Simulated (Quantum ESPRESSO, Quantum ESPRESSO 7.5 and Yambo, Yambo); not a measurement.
# CF (chair-type functionalised monolayer): G0W0 with Yambo, start to end

Aim: the G0W0 gap of CF (chair-type functionalised monolayer) on PBE, step by step.

Calculated with Quantum ESPRESSO 7.5 and Yambo 5.3.0; PBE and many-body steps on it, plane waves.

**The experiments to reproduce.**

- Gap 3 eV: optical gap from absorption onset; lower bound for the real band gap; optical absorption spectroscopy; monolayer (highly fluorinated graphene on quartz, XeF2 at 70 C) (“Fluorographene: Two Dimensional Counterpart of Teflon”, 2010, arxiv:1006.3016).

## Step 1: Starting point

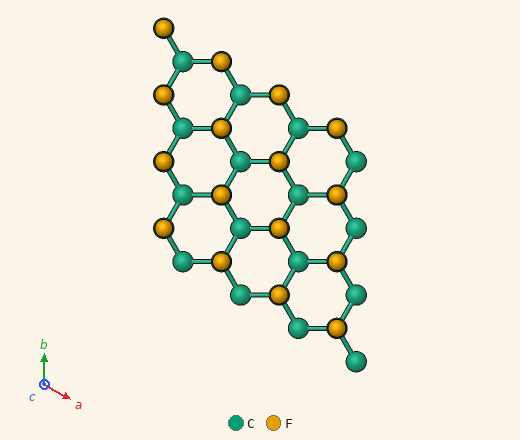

The cell as given, from above (carbon teal, fluorine orange). 4×4×1 cells are drawn.

The cell holds 4 atoms: 2 C and 2 F. Cell: a = 2.606 Å, b = 2.606 Å, c = 15.000 Å, α = 90.0°, β = 90.0°, γ = 120.0°. Vacuum lies along c.

The structure was relaxed with PBE. The runs that relaxed it are not among those shown.

## Step 2: Ground state

This step: Quantum ESPRESSO 7.5; DFT, PBE, plane waves, norm-conserving pseudopotentials.

The ground-state density comes first.

pw.in

```
&control
  calculation = 'scf'
  prefix = 'x'
  outdir = 'o'
  pseudo_dir = 'pseudo'
/
&system
  ibrav = 0
  nat = 4
  ntyp = 2
  ecutwfc = 74.0
  nbnd = 17
  force_symmorphic = .true.
/
&electrons
  conv_thr = 1e-10
  electron_maxstep = 80
  mixing_beta = 0.5
/
ATOMIC_SPECIES
  C 12.011 C.upf
  F 18.998 F.upf
CELL_PARAMETERS angstrom
  2.6063234569 -0.0000000002 0.0000000000
  -1.3031617282 2.2571423242 0.0000000000
  0.0000000000 0.0000000000 15.0000000000
ATOMIC_POSITIONS crystal
  C 0.3333333333 0.6666666667 0.5163895767
  C 0.6666666667 0.3333333333 0.4836104233
  F 0.3333333333 0.6666666667 0.6078486661
  F 0.6666666667 0.3333333333 0.3921513339
K_POINTS automatic
  15 15 1 0 0 0
```

Command:

```sh
OMP_NUM_THREADS=1 mpirun -n 4 pw.x -nk 4 -in pw.in > pw.out
```

What it wrote:

```text
Program PWSCF v.7.5 starts

     This program is part of the open-source Quantum ESPRESSO suite
     for quantum simulation of materials; please cite
         "P. Giannozzi et al., J. Phys.:Condens. Matter 21 395502 (2009);
         "P. Giannozzi et al., J. Phys.:Condens. Matter 29 465901 (2017);
         "P. Giannozzi et al., J. Chem. Phys. 152 154105 (2020);
     in publications or presentations arising from this work. More details at
     Message from routine setup:
     using ibrav=0 with symmetry is DISCOURAGED, use correct ibrav instead

     G-vector sticks info

     bravais-lattice index     =            0
     lattice parameter (alat)  =       4.9252  a.u.
     unit-cell volume          =     595.4909 (a.u.)^3
     number of atoms/cell      =            4
     number of atomic types    =            2
     number of electrons       =        22.00
     number of Kohn-Sham states=           17
     kinetic-energy cutoff     =      74.0000  Ry
     charge density cutoff     =     296.0000  Ry
     scf convergence threshold =      1.0E-10
     mixing beta               =       0.5000
     number of iterations used =            8  plain     mixing
     Exchange-correlation= PBE
                           (   1   4   3   4   0   0   0)

     celldm(1)=   4.925238  celldm(2)=   0.000000  celldm(3)=   0.000000
     celldm(4)=   0.000000  celldm(5)=   0.000000  celldm(6)=   0.000000

     crystal axes: (cart. coord. in units of alat)
               a(1) = (   1.000000  -0.000000   0.000000 )
               a(2) = (  -0.500000   0.866025   0.000000 )
               a(3) = (   0.000000   0.000000   5.755233 )

     reciprocal axes: (cart. coord. in units 2 pi/alat)
               b(1) = (  1.000000  0.577350 -0.000000 )
               b(2) = (  0.000000  1.154701 -0.000000 )
               b(3) = ( -0.000000 -0.000000  0.173755 )
     Pseudo is Norm-conserving + core correction, Zval =  4.0
     Generated using ONCVPSP code by D. R. Hamann
     Using radial grid of 1248 points,  4 beta functions with:
     Pseudo is Norm-conserving + core correction, Zval =  7.0
     Generated using ONCVPSP code by D. R. Hamann
     Using radial grid of  832 points,  5 beta functions with:
     C                 4.00    12.01100     C ( 1.00)
     F                 7.00    18.99800     F ( 1.00)

     12 Sym. Ops., with inversion, found

   Cartesian axes

     site n.     atom                  positions (alat units)
         1        C      tau(   1) = (   0.0000000   0.5773503   2.9719426  )
         2        C      tau(   2) = (   0.5000000   0.2886751   2.7832909  )
         3        F      tau(   3) = (   0.0000000   0.5773503   3.4983110  )
         4        F      tau(   4) = (   0.5000000   0.2886751   2.2569225  )

     number of k points=    27
                       cart. coord. in units 2pi/alat
        k(    1) = (   0.0000000   0.0000000   0.0000000), wk =   0.0088889
        k(    2) = (   0.0000000   0.0769800   0.0000000), wk =   0.0533333
        k(    3) = (   0.0000000   0.1539601   0.0000000), wk =   0.0533333
        k(    4) = (   0.0000000   0.2309401   0.0000000), wk =   0.0533333
        k(    5) = (   0.0000000   0.3079201   0.0000000), wk =   0.0533333
        k(    6) = (   0.0000000   0.3849002   0.0000000), wk =   0.0533333
        k(    7) = (   0.0000000   0.4618802   0.0000000), wk =   0.0533333
        k(    8) = (   0.0000000   0.5388603   0.0000000), wk =   0.0533333
        k(    9) = (   0.0666667   0.1154701   0.0000000), wk =   0.0533333
        k(   10) = (   0.0666667   0.1924501   0.0000000), wk =   0.1066667
     [... 15 further rows ...]
        k(   26) = (   0.2666667   0.5388603   0.0000000), wk =   0.1066667
        k(   27) = (   0.3333333   0.5773503   0.0000000), wk =   0.0177778

     Dense  grid:    51425 G-vectors     FFT dimensions: (  27,  27, 160)

     Initial potential from superposition of free atoms

     starting charge      21.9999, renormalised to      22.0000
     Starting wfcs are   16 randomized atomic wfcs +    1 random wfcs

     per-process dynamical memory:    45.0 Mb

     Self-consistent Calculation

     iteration #  1     ecut=    74.00 Ry     beta= 0.50

     Threshold (ethr) on eigenvalues was too large:
     Diagonalizing with lowered threshold

     total energy              =    -122.58802597 Ry
     estimated scf accuracy    <       0.19187084 Ry

     iteration #  2     ecut=    74.00 Ry     beta= 0.50

     total energy              =    -122.60274482 Ry
     estimated scf accuracy    <       0.03625382 Ry

     iteration #  3     ecut=    74.00 Ry     beta= 0.50

     total energy              =    -122.60734197 Ry
     estimated scf accuracy    <       0.00747990 Ry

     iteration #  4     ecut=    74.00 Ry     beta= 0.50

     total energy              =    -122.60807763 Ry
     estimated scf accuracy    <       0.00021769 Ry

     iteration #  5     ecut=    74.00 Ry     beta= 0.50

     total energy              =    -122.60809798 Ry
     estimated scf accuracy    <       0.00001795 Ry

     iteration #  6     ecut=    74.00 Ry     beta= 0.50

     total energy              =    -122.60810090 Ry
     estimated scf accuracy    <       0.00000034 Ry

     iteration #  7     ecut=    74.00 Ry     beta= 0.50

     total energy              =    -122.60810099 Ry
     estimated scf accuracy    <       0.00000002 Ry

     iteration #  8     ecut=    74.00 Ry     beta= 0.50

     total energy              =    -122.60810099 Ry
     estimated scf accuracy    <          9.8E-10 Ry

     iteration #  9     ecut=    74.00 Ry     beta= 0.50

     End of self-consistent calculation

          k = 0.0000 0.0000 0.0000 (  6437 PWs)   bands (ev):

   -28.4355 -27.9353 -19.1558 -11.9586  -9.0002  -7.1571  -7.1571  -5.9912
    -5.9912  -2.8990  -2.8990   0.3004   4.4295   4.4868   4.4868   4.8918
     5.9598

          k = 0.0000 0.0770 0.0000 (  6425 PWs)   bands (ev):

   -28.3968 -27.9076 -19.0879 -11.9231  -9.0324  -7.4555  -7.2534  -6.0679
    -6.0069  -3.2040  -3.0067   0.5479   4.4756   4.6118   4.7826   5.0447
     6.0863

          k = 0.0000 0.1540 0.0000 (  6409 PWs)   bands (ev):

   -28.2852 -27.8286 -18.8845 -11.8247  -9.1451  -8.2342  -7.5156  -6.2836
    -6.0556  -3.9083  -3.2682   1.0770   4.5727   4.9680   5.5121   5.5721
     6.4552

          k = 0.0000 0.2309 0.0000 (  6406 PWs)   bands (ev):

     [... further k-points ...]

     highest occupied, lowest unoccupied level (ev):    -2.8990    0.3004

!    total energy              =    -122.60810099 Ry
     estimated scf accuracy    <          6.6E-11 Ry

     The total energy is the sum of the following terms:
     one-electron contribution =    -678.58838291 Ry
     hartree contribution      =     346.16364176 Ry
     xc contribution           =     -30.58155396 Ry
     ewald contribution        =     240.39819411 Ry

     convergence has been achieved in   9 iterations

     XML data file, charge density, pseudopotentials, collected wavefunctions

=------------------------------------------------------------------------------=
   JOB DONE.
=------------------------------------------------------------------------------=
```

Elapsed: 14 s, on 4 MPI ranks of Arm Neoverse V1, shared host; peak memory 0.34 GiB.

This step gave:

```yaml
total_energy: -1668.1682 eV
gap: 3.199 eV
k_of_the_valence_top: 0, 0, 0
k_of_the_conduction_bottom: 0, 0, 0
least_direct_gap: 3.199 eV
```

The gap is direct, at Γ.

## Step 3: Bands along the symmetry lines

The cheap functional maps the bands first; the places of the edges decide which points the dearer methods must see.

pw.in

```
&control
  calculation = 'bands'
  prefix = 'x'
  outdir = 'o'
  pseudo_dir = 'pseudo'
/
&system
  ibrav = 0
  nat = 4
  ntyp = 2
  ecutwfc = 74.0
  nbnd = 17
  force_symmorphic = .true.
/
&electrons
  conv_thr = 1e-9
  electron_maxstep = 80
  diago_full_acc = .true.
  diago_thr_init = 5e-6
/
ATOMIC_SPECIES
  C 12.011 C.upf
  F 18.998 F.upf
CELL_PARAMETERS angstrom
  2.6063234569 -0.0000000002 0.0000000000
  -1.3031617282 2.2571423242 0.0000000000
  0.0000000000 0.0000000000 15.0000000000
ATOMIC_POSITIONS crystal
  C 0.3333333333 0.6666666667 0.5163895767
  C 0.6666666667 0.3333333333 0.4836104233
  F 0.3333333333 0.6666666667 0.6078486661
  F 0.6666666667 0.3333333333 0.3921513339
K_POINTS crystal
  25
  0.00000000 0.00000000 0.00000000 1
  0.06250000 0.00000000 0.00000000 1
  0.12500000 0.00000000 0.00000000 1
  0.18750000 0.00000000 0.00000000 1
  0.25000000 0.00000000 0.00000000 1
  0.31250000 0.00000000 0.00000000 1
  0.37500000 0.00000000 0.00000000 1
  0.43750000 0.00000000 0.00000000 1
  0.50000000 0.00000000 0.00000000 1
  0.47916667 0.04166667 0.00000000 1
  0.45833333 0.08333333 0.00000000 1
  0.43750000 0.12500000 0.00000000 1
  0.41666666 0.16666666 0.00000000 1
  0.39583333 0.20833333 0.00000000 1
  0.37500000 0.25000000 0.00000000 1
  0.35416666 0.29166666 0.00000000 1
  0.33333333 0.33333333 0.00000000 1
  0.29166666 0.29166666 0.00000000 1
  0.25000000 0.25000000 0.00000000 1
  0.20833333 0.20833333 0.00000000 1
  0.16666666 0.16666666 0.00000000 1
  0.12500000 0.12500000 0.00000000 1
  0.08333333 0.08333333 0.00000000 1
  0.04166667 0.04166667 0.00000000 1
  0.00000000 0.00000000 0.00000000 1
```

What it wrote:

```text
[banner, memory and clock lines left out]
Program PWSCF v.7.5 starts

     Atomic positions and unit cell read from directory:
     o/x.save/

     Message from routine setup:
     using ibrav=0 with symmetry is DISCOURAGED, use correct ibrav instead

     G-vector sticks info

     bravais-lattice index     =            0
     lattice parameter (alat)  =       4.9252  a.u.
     unit-cell volume          =     595.4909 (a.u.)^3
     number of atoms/cell      =            4
     number of atomic types    =            2
     number of electrons       =        22.00
     number of Kohn-Sham states=           17
     kinetic-energy cutoff     =      74.0000  Ry
     charge density cutoff     =     296.0000  Ry
     Exchange-correlation= PBE
                           (   1   4   3   4   0   0   0)

     celldm(1)=   4.925238  celldm(2)=   0.000000  celldm(3)=   0.000000
     celldm(4)=   0.000000  celldm(5)=   0.000000  celldm(6)=   0.000000

     crystal axes: (cart. coord. in units of alat)
               a(1) = (   1.000000  -0.000000   0.000000 )
               a(2) = (  -0.500000   0.866025   0.000000 )
               a(3) = (   0.000000   0.000000   5.755233 )

     reciprocal axes: (cart. coord. in units 2 pi/alat)
               b(1) = (  1.000000  0.577350 -0.000000 )
               b(2) = (  0.000000  1.154701 -0.000000 )
               b(3) = ( -0.000000 -0.000000  0.173755 )
     Pseudo is Norm-conserving + core correction, Zval =  4.0
     Generated using ONCVPSP code by D. R. Hamann
     Using radial grid of 1248 points,  4 beta functions with:
     Pseudo is Norm-conserving + core correction, Zval =  7.0
     Generated using ONCVPSP code by D. R. Hamann
     Using radial grid of  832 points,  5 beta functions with:
     C                 4.00    12.01100     C ( 1.00)
     F                 7.00    18.99800     F ( 1.00)

     12 Sym. Ops., with inversion, found

   Cartesian axes

     site n.     atom                  positions (alat units)
         1        C      tau(   1) = (   0.0000000   0.5773503   2.9719426  )
         2        C      tau(   2) = (   0.5000000   0.2886751   2.7832909  )
         3        F      tau(   3) = (   0.0000000   0.5773503   3.4983110  )
         4        F      tau(   4) = (   0.5000000   0.2886751   2.2569225  )

     number of k points=    25
                       cart. coord. in units 2pi/alat
        k(    1) = (   0.0000000   0.0000000   0.0000000), wk =   0.0800000
        k(    2) = (   0.0625000   0.0360844   0.0000000), wk =   0.0800000
        k(    3) = (   0.1250000   0.0721688   0.0000000), wk =   0.0800000
[...]
[... 13 further rows ...]
        k(   24) = (   0.0416667   0.0721688   0.0000000), wk =   0.0800000
        k(   25) = (   0.0000000   0.0000000   0.0000000), wk =   0.0800000

     Dense  grid:    51425 G-vectors     FFT dimensions: (  27,  27, 160)

     The potential is recalculated from file :
     o/x.save/charge-density

     Starting wfcs are   16 randomized atomic wfcs +    1 random wfcs

     Band Structure Calculation

     End of band structure calculation

          k = 0.0000 0.0000 0.0000 (  6437 PWs)   bands (ev):

   -28.4356 -27.9353 -19.1558 -11.9587  -9.0002  -7.1572  -7.1572  -5.9912
    -5.9912  -2.8990  -2.8990   0.3004   4.4295   4.4869   4.4869   4.8918
     5.9599

          k = 0.0625 0.0361 0.0000 (  6421 PWs)   bands (ev):

   -28.4015 -27.9110 -19.0961 -11.9274  -9.0284  -7.4205  -7.2420  -6.0587
[...]
6.0711

          k = 0.1250 0.0722 0.0000 (  6409 PWs)   bands (ev):

[...]
6.3967

[...]
k = 0.0417 0.0722 0.0000 (  6429 PWs)   bands (ev):

[...]
6.1079

          k = 0.0000 0.0000 0.0000 (  6437 PWs)   bands (ev):

   -28.4356 -27.9353 -19.1558 -11.9587  -9.0002  -7.1572  -7.1572  -5.9912
    -5.9912  -2.8990  -2.8990   0.3004   4.4295   4.4869   4.4869   4.8918
     5.9598

     XML data file, pseudopotentials, collected wavefunctions
```

Run time: 5.2 s. Hardware: 4 MPI ranks; peak memory 0.27 GiB; 20 s of CPU time.

Numbers from this step:

* gap: 3.199 eV
* k of the valence top: 0, 0, 0
* k of the conduction bottom: 0, 0, 0
* least direct gap: 3.199 eV

The gap is 3.199 eV, as in the run before at this level.

Electronic bands along the path, in eV, zero at the top of the highest filled band:

```csv
point,band 8,band 9,band 10,band 11,band 12,band 13,band 14,band 15
Γ,-3.09,-3.09,0.00,0.00,3.20,7.33,7.39,7.39
M,-4.58,-4.03,-3.55,-1.41,5.46,8.73,8.98,12.68
K,-4.99,-3.63,-3.63,-2.95,8.92,8.92,11.01,12.42
Γ,-3.09,-3.09,0.00,0.00,3.20,7.33,7.39,7.39
```

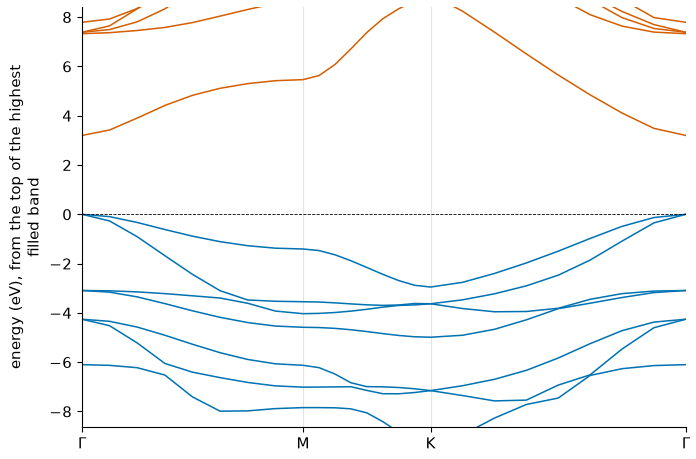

Electronic bands along the path; lines of filled and empty bands in two colours.

## Step 4: Empty states on the mesh, 9×9×1 mesh, 128 bands

The sums over transitions need many empty states on a uniform mesh; this step solves for them.

pw.in

```
&control
  calculation = 'nscf'
  prefix = 'x'
  outdir = 'o'
  pseudo_dir = 'pseudo'
/
&system
  ibrav = 0
  nat = 4
  ntyp = 2
  ecutwfc = 74.0
  nbnd = 128
  force_symmorphic = .true.
/
&electrons
  conv_thr = 1e-9
  electron_maxstep = 80
  diago_full_acc = .true.
  diago_thr_init = 5e-6
/
ATOMIC_SPECIES
  C 12.011 C.upf
  F 18.998 F.upf
CELL_PARAMETERS angstrom
  2.6063234569 -0.0000000002 0.0000000000
  -1.3031617282 2.2571423242 0.0000000000
  0.0000000000 0.0000000000 15.0000000000
ATOMIC_POSITIONS crystal
  C 0.3333333333 0.6666666667 0.5163895767
  C 0.6666666667 0.3333333333 0.4836104233
  F 0.3333333333 0.6666666667 0.6078486661
  F 0.6666666667 0.3333333333 0.3921513339
K_POINTS automatic
  9 9 1 0 0 0
```

What it wrote:

```text
[banner, memory and clock lines left out]
Program PWSCF v.7.5 starts

     Atomic positions and unit cell read from directory:
     o/x.save/

     Message from routine setup:
     using ibrav=0 with symmetry is DISCOURAGED, use correct ibrav instead

     G-vector sticks info

     bravais-lattice index     =            0
     lattice parameter (alat)  =       4.9252  a.u.
     unit-cell volume          =     595.4909 (a.u.)^3
     number of atoms/cell      =            4
     number of atomic types    =            2
     number of electrons       =        22.00
     number of Kohn-Sham states=          128
     kinetic-energy cutoff     =      74.0000  Ry
     charge density cutoff     =     296.0000  Ry
     Exchange-correlation= PBE
                           (   1   4   3   4   0   0   0)

     celldm(1)=   4.925238  celldm(2)=   0.000000  celldm(3)=   0.000000
     celldm(4)=   0.000000  celldm(5)=   0.000000  celldm(6)=   0.000000

     crystal axes: (cart. coord. in units of alat)
               a(1) = (   1.000000  -0.000000   0.000000 )
               a(2) = (  -0.500000   0.866025   0.000000 )
               a(3) = (   0.000000   0.000000   5.755233 )

     reciprocal axes: (cart. coord. in units 2 pi/alat)
               b(1) = (  1.000000  0.577350 -0.000000 )
               b(2) = (  0.000000  1.154701 -0.000000 )
               b(3) = ( -0.000000 -0.000000  0.173755 )
     Pseudo is Norm-conserving + core correction, Zval =  4.0
     Generated using ONCVPSP code by D. R. Hamann
     Using radial grid of 1248 points,  4 beta functions with:
     Pseudo is Norm-conserving + core correction, Zval =  7.0
     Generated using ONCVPSP code by D. R. Hamann
     Using radial grid of  832 points,  5 beta functions with:
     C                 4.00    12.01100     C ( 1.00)
     F                 7.00    18.99800     F ( 1.00)

     12 Sym. Ops., with inversion, found

   Cartesian axes

     site n.     atom                  positions (alat units)
         1        C      tau(   1) = (   0.0000000   0.5773503   2.9719426  )
         2        C      tau(   2) = (   0.5000000   0.2886751   2.7832909  )
         3        F      tau(   3) = (   0.0000000   0.5773503   3.4983110  )
         4        F      tau(   4) = (   0.5000000   0.2886751   2.2569225  )

     number of k points=    12
                       cart. coord. in units 2pi/alat
        k(    1) = (   0.0000000   0.0000000   0.0000000), wk =   0.0246914
        k(    2) = (   0.0000000   0.1283001   0.0000000), wk =   0.1481481
        k(    3) = (   0.0000000   0.2566001   0.0000000), wk =   0.1481481
[...]
k(   11) = (   0.2222222   0.5132002   0.0000000), wk =   0.2962963
        k(   12) = (   0.3333333   0.5773503   0.0000000), wk =   0.0493827

     Dense  grid:    51425 G-vectors     FFT dimensions: (  27,  27, 160)

     The potential is recalculated from file :
     o/x.save/charge-density

     Starting wfcs are   16 randomized atomic wfcs +  112 random wfcs

     Band Structure Calculation

     End of band structure calculation

          k = 0.0000 0.0000 0.0000 (  6437 PWs)   bands (ev):

   -28.4356 -27.9353 -19.1558 -11.9587  -9.0002  -7.1572  -7.1572  -5.9912
    -5.9912  -2.8990  -2.8990   0.3004   4.4295   4.4869   4.4869   4.8918
     5.9598   7.5640   8.7883   9.4543  11.1383  11.8398  12.2513  14.7651
[...]
[... 4 further rows ...]
[...]
k = 0.0000 0.1283 0.0000 (  6411 PWs)   bands (ev):

[...]
[... 4 further rows ...]
[...]
k = 0.0000 0.2566 0.0000 (  6400 PWs)   bands (ev):

[...]
[... 4 further rows ...]
    62.5071  62.6569  63.6038  64.0213  64.2170  65.0935  65.3724  65.9436
    66.4897  66.7125  66.9255  68.0569  68.1833  68.6449  69.0780  69.0809

          k = 0.0000 0.3849 0.0000 (  6394 PWs)   bands (ev):

     [... further k-points ...]

     highest occupied, lowest unoccupied level (ev):    -2.8990    0.3004

     XML data file, pseudopotentials, collected wavefunctions
```

Run time: 21 s. Hardware: 4 MPI ranks; peak memory 0.49 GiB.

Numbers from this step:

```
gap                                                           : 3.199 eV
k of the valence top                                          : 0, 0, 0
k of the conduction bottom                                    : 0, 0, 0
least direct gap                                              : 3.199 eV
k points computed                                             : 12
lowest point of the top converged band, above the valence top : 70.2707 eV
```

On this mesh the gap is 3.199 eV.

[end of part 1 of 2]

[Paths, hosts, dates, memory and timing lines, banners, echoed tables and standing remarks are left out of the program output.]

[Logs are printed without paths, hosts, clocks, repeated set-up lines and the standing remarks that a program may print on its own settings, such as how far it seeks lower states.]

[Runs of the session that timed out or met a known fault of the program may be left out.]

[Hosts, paths, dates, database ids (printed as entryN), source tags and the programs' standing remarks are cut or masked in the printed files.]
